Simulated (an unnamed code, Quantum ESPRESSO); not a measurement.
# ScS (Fm-3m): electron–phonon coupling with Quantum ESPRESSO, part 5 of 5

Each step names its level of theory.

So far, highest frequency, solved or plainly interpolated (cm⁻¹): step 4 (second program, linear response: Fermi–Dirac smearing of 0.1 eV) 337; step 5 (matrix elements on the k mesh: PseudoDojo files, cutoff 1061.24 eV, Fermi–Dirac …, PBEsol PseudoDojo norm-conserving) 338. The relaxed cell has a = 5.146 Å (conventional setting).

## (7) Second program, linear response: Fermi–Dirac smearing of 0.1 eV (run 2)

Level of this step: DFT PBEsol, scalar-relativistic, plane waves, PseudoDojo norm-conserving pseudopotentials (Quantum ESPRESSO).

ph.x gives each mode's frequency and linewidth; λ of a mode follows from Gaussian double-delta sums over the k mesh, here at four widths.

The input, ph.in:

```
phonons and couplings
&INPUTPH
  prefix          = 'x'
  outdir          = './tmp'
  tr2_ph          = 1.0d-15
  fildyn          = 'x.dyn'
  fildvscf        = 'dvscf'
  ldisp           = .true.
  nq1             = 2
  nq2             = 2
  nq3             = 2
  electron_phonon = 'simple'
  el_ph_ngauss    = 0
  el_ph_sigma     = 0.00734986
  el_ph_nsigma    = 4
  alpha_mix(1)    = 0.5
  amass(1)        = 44.9559
  amass(2)        = 32.06
/
```

Started as:

```console
OMP_NUM_THREADS=1 mpirun -n 4 ph.x -nk 4 -in ph.in > ph.x.log
```

The log of the run:

```text
[banner, memory and clock lines left out]
Program PHONON v.7.5

     ./tmp/x.save/

     IMPORTANT: XC functional enforced from input :
     Exchange-correlation= PBESOL
                           (   1   4  10   8   0   0   0)
     Any further DFT definition will be discarded
     Please, verify this is what you really want

     G-vector sticks info

     Reading collected, re-writing distributed wavefunctions in ./tmp/

     Dynamical matrices for ( 2, 2, 2)  uniform grid of q-points
     (   3 q-points):
       N         xq(1)         xq(2)         xq(3)
       1   0.000000000   0.000000000   0.000000000
       2  -0.353553391  -0.353553391   0.353553391
       3  -0.707106781   0.000000000   0.000000000

     Number and degeneracy of irreps per q-point
       N         xq(1)         xq(2)         xq(3)   N irreps
       1   0.000000000   0.000000000   0.000000000       2
        3   3
       2  -0.353553391  -0.353553391   0.353553391       4
        1   2   1   2
       3  -0.707106781   0.000000000   0.000000000       4
        1   1   2   2

     Saving dvscf to file. Distribute only q points, not irreducible representations.

     Calculation of q =    0.0000000   0.0000000   0.0000000

     phonons and couplings

     bravais-lattice index     =            0
     lattice parameter (alat)  =       6.8768  a.u.
     unit-cell volume          =     229.9525 (a.u.)^3
     number of atoms/cell      =            2
     number of atomic types    =            2
     kinetic-energy cut-off    =      78.0000  Ry
     charge density cut-off    =     312.0000  Ry
     convergence threshold     =      1.0E-15
     beta                      =       0.5000
     number of iterations used =            4
     Exchange-correlation= PBESOL
                           (   1   4  10   8   0   0   0)

     celldm(1)=    6.87677  celldm(2)=    0.00000  celldm(3)=    0.00000
     celldm(4)=    0.00000  celldm(5)=    0.00000  celldm(6)=    0.00000

     crystal axes: (cart. coord. in units of alat)
               a(1) = (  0.0000  0.7071  0.7071 )
               a(2) = (  0.7071  0.0000  0.7071 )
               a(3) = (  0.7071  0.7071  0.0000 )

     reciprocal axes: (cart. coord. in units 2 pi/alat)
               b(1) = ( -0.7071  0.7071  0.7071 )
               b(2) = (  0.7071 -0.7071  0.7071 )
               b(3) = (  0.7071  0.7071 -0.7071 )

     Atoms inside the unit cell:

     Cartesian axes

     site n.  atom      mass           positions (alat units)
        1  Sc     44.9559   tau(    1) = (    0.70711    0.70711    0.70711  )
        2  S      32.0600   tau(    2) = (    0.00000    0.00000    0.00000  )

     Computing dynamical matrix for
                    q = (   0.0000000   0.0000000   0.0000000 )

     49 Sym.Ops. (with q -> -q+G )

     G cutoff =  373.7349  (  21547 G-vectors)     FFT grid: ( 40, 40, 40)

     number of k points=    29  Fermi-Dirac smearing, width (Ry)=  0.0073

     PseudoPot. # 1 for Sc read from file:
     ./pseudo/Sc.upf
     Pseudo is Norm-conserving + core correction, Zval = 11.0
     Using radial grid of 1642 points,  6 beta functions with:
                l(1) =   0
                l(2) =   0
                l(3) =   1
                l(4) =   1
                l(5) =   2
                l(6) =   2

     PseudoPot. # 2 for S  read from file:
     ./pseudo/S.upf
     Pseudo is Norm-conserving + core correction, Zval =  6.0
     Using radial grid of 1146 points,  6 beta functions with:
                l(1) =   0
                l(2) =   0
                l(3) =   1
                l(4) =   1
                l(5) =   2
                l(6) =   2

     Mode symmetry, O_h (m-3m)  point group:

     Atomic displacements:
     There are    2 irreducible representations

     Representation     1      3 modes -  To be done

     Representation     2      3 modes -  To be done

     Alpha used in Ewald sum =   2.8000

     Representation #   1 modes #   1   2   3

     Self-consistent Calculation

     Pert. #  1: Fermi energy shift (Ry) =     3.8774E-26    -2.1943E-37
     Pert. #  2: Fermi energy shift (Ry) =     2.8004E-26     2.5077E-37
     Pert. #  3: Fermi energy shift (Ry) =    -1.9387E-26    -3.7616E-37

      thresh= 1.000E-02 alpha_mix =  0.500 |ddv_scf|^2 =  1.786E-07

     Pert. #  1: Fermi energy shift (Ry) =     1.7233E-26     2.9387E-39
     Pert. #  2: Fermi energy shift (Ry) =    -4.3082E-26     2.4489E-40
     Pert. #  3: Fermi energy shift (Ry) =    -2.1541E-26     1.7143E-39

      thresh= 4.226E-05 alpha_mix =  0.500 |ddv_scf|^2 =  2.419E-09

     Pert. #  1: Fermi energy shift (Ry) =     1.2925E-26    -3.0612E-41
     Pert. #  2: Fermi energy shift (Ry) =     2.1541E-27     1.5306E-40
     Pert. #  3: Fermi energy shift (Ry) =     1.2925E-26     2.2959E-40

      thresh= 4.918E-06 alpha_mix =  0.500 |ddv_scf|^2 =  4.502E-10

     Pert. #  1: Fermi energy shift (Ry) =    -4.0928E-26     5.7397E-42
     Pert. #  2: Fermi energy shift (Ry) =    -2.1541E-26    -1.1479E-41
     Pert. #  3: Fermi energy shift (Ry) =    -2.5849E-26     3.8265E-42

      thresh= 2.122E-06 alpha_mix =  0.500 |ddv_scf|^2 =  8.016E-12

     Pert. #  1: Fermi energy shift (Ry) =    -2.5849E-26     3.5873E-42
     Pert. #  2: Fermi energy shift (Ry) =    -4.3082E-27    -1.9132E-42
     Pert. #  3: Fermi energy shift (Ry) =    -8.6165E-27     1.9132E-42

      thresh= 2.831E-07 alpha_mix =  0.500 |ddv_scf|^2 =  2.161E-13

     Pert. #  1: Fermi energy shift (Ry) =    -4.3082E-27     2.5111E-42
[...]
thresh= 4.649E-08 alpha_mix =  0.500 |ddv_scf|^2 =  1.592E-15

[...]
thresh= 3.990E-09 alpha_mix =  0.500 |ddv_scf|^2 =  2.999E-16

     End of self-consistent calculation

     Convergence has been achieved

     Representation #   2 modes #   4   5   6

     Self-consistent Calculation

[...]
thresh= 1.000E-02 alpha_mix =  0.500 |ddv_scf|^2 =  2.029E-06

[...]
thresh= 1.424E-04 alpha_mix =  0.500 |ddv_scf|^2 =  1.353E-08

[...]
thresh= 1.163E-05 alpha_mix =  0.500 |ddv_scf|^2 =  1.932E-09

[...]
thresh= 4.395E-06 alpha_mix =  0.500 |ddv_scf|^2 =  9.462E-11

[...]
thresh= 9.727E-07 alpha_mix =  0.500 |ddv_scf|^2 =  2.606E-12

[...]
Pert. #  2: Fermi energy shift (Ry) =    -1.1848E-26     5.0820E-43
     Pert. #  3: Fermi energy shift (Ry) =     7.0009E-27    -7.1746E-43

      thresh= 1.614E-07 alpha_mix =  0.500 |ddv_scf|^2 =  5.736E-15

     Pert. #  1: Fermi energy shift (Ry) =    -2.2618E-26     2.1524E-42
[...]
a(2) = (   0.707107   0.000000   0.707107 )
               a(3) = (   0.707107   0.707107   0.000000 )

     reciprocal axes: (cart. coord. in units 2 pi/alat)
               b(1) = ( -0.707107  0.707107  0.707107 )
               b(2) = (  0.707107 -0.707107  0.707107 )
               b(3) = (  0.707107  0.707107 -0.707107 )

     PseudoPot. # 1 for Sc read from file:
     ./pseudo/Sc.upf
     Pseudo is Norm-conserving + core correction, Zval = 11.0
     Using radial grid of 1642 points,  6 beta functions with:
[...]
PseudoPot. # 2 for S  read from file:
     ./pseudo/S.upf
     Pseudo is Norm-conserving + core correction, Zval =  6.0
     Using radial grid of 1146 points,  6 beta functions with:
[...]
atomic species   valence    mass     pseudopotential
     Sc               11.00    44.95590     Sc( 1.00)
     S                 6.00    32.06000     S ( 1.00)

     48 Sym. Ops., with inversion, found

   Cartesian axes

     site n.     atom                  positions (alat units)
         1        Sc     tau(   1) = (   0.7071068   0.7071068   0.7071068  )
         2        S      tau(   2) = (   0.0000000   0.0000000   0.0000000  )

     number of k points=   118  Fermi-Dirac smearing, width (Ry)=  0.0073

     Number of k-points >= 100: set verbosity='high' to print them.

     Dense  grid:    21547 G-vectors     FFT dimensions: (  40,  40,  40)

     The potential is recalculated from file :
     ./tmp/_ph0/x.q_3/x.save/charge-density

     Starting wfcs are   14 atomic +    4 random wfcs

     Band Structure Calculation
     Davidson diagonalization with overlap

     ethr =  5.88E-11,  avg # of iterations = 17.5

     End of band structure calculation

     Number of k-points >= 100: set verbosity='high' to print the bands.

     the Fermi energy is    12.5212 ev

     Writing config to output data dir ./tmp/_ph0/x.q_3/x.save/ :
     XML data file

     phonons and couplings

     bravais-lattice index     =            0
     lattice parameter (alat)  =       6.8768  a.u.
     unit-cell volume          =     229.9525 (a.u.)^3
     number of atoms/cell      =            2
     number of atomic types    =            2
     kinetic-energy cut-off    =      78.0000  Ry
     charge density cut-off    =     312.0000  Ry
     convergence threshold     =      1.0E-15
     beta                      =       0.5000
     number of iterations used =            4
     Exchange-correlation= PBESOL
                           (   1   4  10   8   0   0   0)

     celldm(1)=    6.87677  celldm(2)=    0.00000  celldm(3)=    0.00000
     celldm(4)=    0.00000  celldm(5)=    0.00000  celldm(6)=    0.00000

     crystal axes: (cart. coord. in units of alat)
               a(1) = (  0.0000  0.7071  0.7071 )
               a(2) = (  0.7071  0.0000  0.7071 )
               a(3) = (  0.7071  0.7071  0.0000 )

     reciprocal axes: (cart. coord. in units 2 pi/alat)
               b(1) = ( -0.7071  0.7071  0.7071 )
               b(2) = (  0.7071 -0.7071  0.7071 )
               b(3) = (  0.7071  0.7071 -0.7071 )

     Atoms inside the unit cell:

     Cartesian axes

     site n.  atom      mass           positions (alat units)
        1  Sc     44.9559   tau(    1) = (    0.70711    0.70711    0.70711  )
        2  S      32.0600   tau(    2) = (    0.00000    0.00000    0.00000  )

     Computing dynamical matrix for
                    q = (  -0.7071068   0.0000000   0.0000000 )

     17 Sym.Ops. (with q -> -q+G )

     G cutoff =  373.7349  (  21547 G-vectors)     FFT grid: ( 40, 40, 40)

     number of k points=   118  Fermi-Dirac smearing, width (Ry)=  0.0073

     PseudoPot. # 1 for Sc read from file:
     ./pseudo/Sc.upf
     Pseudo is Norm-conserving + core correction, Zval = 11.0
     Using radial grid of 1642 points,  6 beta functions with:
[...]
l(5) =   2
                l(6) =   2

     PseudoPot. # 2 for S  read from file:
     ./pseudo/S.upf
     Pseudo is Norm-conserving + core correction, Zval =  6.0
     Using radial grid of 1146 points,  6 beta functions with:
                l(1) =   0
                l(2) =   0
                l(3) =   1
                l(4) =   1
                l(5) =   2
                l(6) =   2

     Mode symmetry, D_4h(4/mmm) point group:

     Atomic displacements:
     There are    4 irreducible representations

     Representation     1      1 modes -  To be done

     Representation     2      1 modes -  To be done

     Representation     3      2 modes -  To be done

     Representation     4      2 modes -  To be done

     Alpha used in Ewald sum =   2.8000

     Representation #   1 mode #   1

     Self-consistent Calculation

[...]
End of self-consistent calculation

     Convergence has been achieved

     Representation #   2 mode #   2

     Self-consistent Calculation

[...]
End of self-consistent calculation

     Convergence has been achieved

     Representation #   3 modes #   3   4

     Self-consistent Calculation

[...]
End of self-consistent calculation

     Convergence has been achieved

     Representation #   4 modes #   5   6

     Self-consistent Calculation

      thresh= 1.000E-02 alpha_mix =  0.500 |ddv_scf|^2 =  8.382E-06

      thresh= 2.895E-04 alpha_mix =  0.500 |ddv_scf|^2 =  2.515E-07

      thresh= 5.015E-05 alpha_mix =  0.500 |ddv_scf|^2 =  6.269E-09

      thresh= 7.918E-06 alpha_mix =  0.500 |ddv_scf|^2 =  4.340E-10

      thresh= 2.083E-06 alpha_mix =  0.500 |ddv_scf|^2 =  8.808E-12

      thresh= 2.968E-07 alpha_mix =  0.500 |ddv_scf|^2 =  3.693E-14

      thresh= 1.922E-08 alpha_mix =  0.500 |ddv_scf|^2 =  7.530E-15

      thresh= 8.678E-09 alpha_mix =  0.500 |ddv_scf|^2 =  2.422E-17

     End of self-consistent calculation

     Convergence has been achieved

     Number of q in the star =    3
     List of q in the star:
          1  -0.707106781   0.000000000   0.000000000
          2   0.000000000   0.000000000  -0.707106781
          3   0.000000000  -0.707106781   0.000000000

     Diagonalizing the dynamical matrix

     q = (   -0.707106781   0.000000000   0.000000000 )

 **************************************************************************
     freq (    1) =       3.381860 [THz] =     112.806701 [cm-1]
     freq (    2) =       3.381860 [THz] =     112.806701 [cm-1]
     freq (    3) =       3.503571 [THz] =     116.866564 [cm-1]
     freq (    4) =       9.757024 [THz] =     325.459292 [cm-1]
     freq (    5) =       9.757024 [THz] =     325.459292 [cm-1]
     freq (    6) =      10.118845 [THz] =     337.528351 [cm-1]
 **************************************************************************

     Mode symmetry, D_4h(4/mmm) point group:

     freq (   1-   2) =        112.8  [cm-1]   --> E_u  X_5' M_5'
     freq (   3-   3) =        116.9  [cm-1]   --> A_2u X_4' M_4'
     freq (   4-   5) =        325.5  [cm-1]   --> E_u  X_5' M_5'
     freq (   6-   6) =        337.5  [cm-1]   --> A_2u X_4' M_4'

     Gaussian Broadening:   0.007 Ry, ngauss=   0
     DOS = 13.697964 states/spin/Ry/Unit Cell at Ef= 12.521615 eV
     double delta at Ef =475.874892
[...]
Gaussian Broadening:   0.015 Ry, ngauss=   0
     DOS =  9.232345 states/spin/Ry/Unit Cell at Ef= 12.525699 eV
     double delta at Ef =141.291135
[...]
Gaussian Broadening:   0.022 Ry, ngauss=   0
     DOS =  7.861575 states/spin/Ry/Unit Cell at Ef= 12.515992 eV
     double delta at Ef = 84.410835
[...]
lambda(    5)=  0.0222   gamma=   15.90 GHz
     lambda(    6)=  0.0063   gamma=    4.82 GHz

     Gaussian Broadening:   0.029 Ry, ngauss=   0
     DOS =  7.302467 states/spin/Ry/Unit Cell at Ef= 12.505334 eV
     double delta at Ef = 77.065547
     lambda(    1)=  0.0215   gamma=    1.72 GHz
     lambda(    2)=  0.0215   gamma=    1.72 GHz
     lambda(    3)=  0.0788   gamma=    6.74 GHz
     lambda(    4)=  0.0256   gamma=   17.01 GHz
     lambda(    5)=  0.0256   gamma=   17.01 GHz
     lambda(    6)=  0.0082   gamma=    5.85 GHz
```

Numbers from this step:

```
highest frequency, solved or plainly interpolated : 337.5 cm⁻¹
omega log against width                           : 13.27, 9.018, 8.95, 8.981 meV, at widths 0.1 to 0.4 eV
```

As ph.x prints them, no sum rule imposed; at the zone centre the sum is no linewidth. Double-delta sums:

| q1 | q2 | q3 | star | mode | omega (meV) | lambda_q, sigma 0.1 eV | lambda_q, sigma 0.2 eV | lambda_q, sigma 0.3 eV | lambda_q, sigma 0.4 eV | half width at sigma 0.2 (meV) |
| --- | --- | --- | --- | --- | --- | --- | --- | --- | --- | --- |
| 0 | 0 | 0 | 1 | 1 | -2.475 | 0 | 0 | 0 | 0 | 4.14e-5 |
| 0 | 0 | 0 | 1 | 2 | -2.475 | 0 | 0 | 0 | 0 | 4.14e-5 |
| 0 | 0 | 0 | 1 | 3 | -2.475 | 0 | 0 | 0 | 0 | 4.14e-5 |
| 0 | 0 | 0 | 1 | 4 | 40.14 | 0.0151 | 0.0261 | 0.0297 | 0.0308 | 0.08974 |
| 0 | 0 | 0 | 1 | 5 | 40.14 | 0.0151 | 0.0261 | 0.0297 | 0.0308 | 0.08974 |
| 0 | 0 | 0 | 1 | 6 | 40.14 | 0.0151 | 0.0261 | 0.0297 | 0.0308 | 0.08974 |
| 0 | 0 | -0.5 | 4 | 1 | 8.32 | 0.3132 | 4.976 | 5.426 | 5.173 | 0.7343 |
| 0 | 0 | -0.5 | 4 | 2 | 23 | 0.0664 | 0.1048 | 0.0962 | 0.0911 | 0.1181 |
| 0 | 0 | -0.5 | 4 | 3 | 23 | 0.0664 | 0.1048 | 0.0962 | 0.0911 | 0.1181 |
| 0 | 0 | -0.5 | 4 | 4 | 34.93 | 0.0046 | 0.0225 | 0.0244 | 0.0238 | 0.05848 |
| 0 | 0 | -0.5 | 4 | 5 | 34.93 | 0.0046 | 0.0225 | 0.0244 | 0.0238 | 0.05848 |
| 0 | 0 | -0.5 | 4 | 6 | 39.54 | 0.0017 | 0.034 | 0.0378 | 0.0339 | 0.1132 |
| 0 | -0.5 | -0.5 | 3 | 1 | 13.99 | 0.0244 | 0.011 | 0.0109 | 0.0215 | 0.004549 |
| 0 | -0.5 | -0.5 | 3 | 2 | 13.99 | 0.0244 | 0.011 | 0.0109 | 0.0215 | 0.004549 |
| 0 | -0.5 | -0.5 | 3 | 3 | 14.49 | 0.3104 | 0.1194 | 0.0748 | 0.0788 | 0.05343 |
| 0 | -0.5 | -0.5 | 3 | 4 | 40.35 | 0.0107 | 0.0146 | 0.0222 | 0.0256 | 0.05074 |
| 0 | -0.5 | -0.5 | 3 | 5 | 40.35 | 0.0107 | 0.0146 | 0.0222 | 0.0256 | 0.05074 |
| 0 | -0.5 | -0.5 | 3 | 6 | 41.85 | 0.0256 | 0.0098 | 0.0063 | 0.0082 | 0.03672 |

Mean over the q mesh without its centre; few wavevectors enter, so none of the widths can be taken as converged. Table of coupling constant λ, lambda by Gaussian width:

| Gaussian width (eV) | coupling constant λ, lambda |
| --- | --- |
| 0.100 | 0.435 |
| 0.200 | 3.09 |
| 0.300 | 3.32 |
| 0.400 | 3.19 |

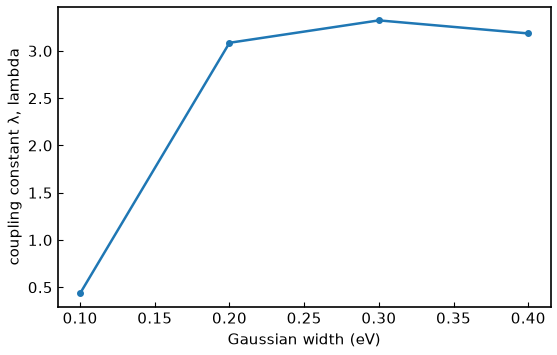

Coupling constant λ, lambda against Gaussian width.

λ runs from 0.435 at 0.1 eV to 3.19 at 0.4 eV.

## (8) Results

* phonon run of the rows without a label of their own: PBEsol, q 2×2×2, k 8×8×8
* coupling λ by Gaussian sums at 0.2 eV, Quantum ESPRESSO, GBRV, cutoff 612 eV, q 2×2×2, k 10×10×10: 1.64
* coupling λ by Gaussian sums at 0.2 eV, the unnamed code, PseudoDojo, cutoff 1061 eV, q 2×2×2, k 8×8×8: 2.67
* coupling λ by Gaussian sums at 0.2 eV, Quantum ESPRESSO, PseudoDojo, cutoff 1061 eV, q 2×2×2, k 8×8×8: 3.09

**Reading.** Under gradient-corrected functionals ph.x can misplace modes where the density is low; no frozen-phonon run checks these frequencies. With the same potentials, cutoff and meshes the two programs' mean λ differ by at most 14 % over the four widths. In the last run that gave them, λ from the Gaussian sums still varies by a factor of 7.6 between widths of 0.1 and 0.4 eV; these sums hold few wavevectors and leave out the zone centre.

[Logs are printed without paths, hosts, clocks, repeated set-up lines and the standing remarks that a program may print on its own settings, such as how far it seeks lower states.]

[Hosts, paths, dates, database ids (printed as entryN), source tags and the programs' standing remarks are cut or masked in the printed files.]
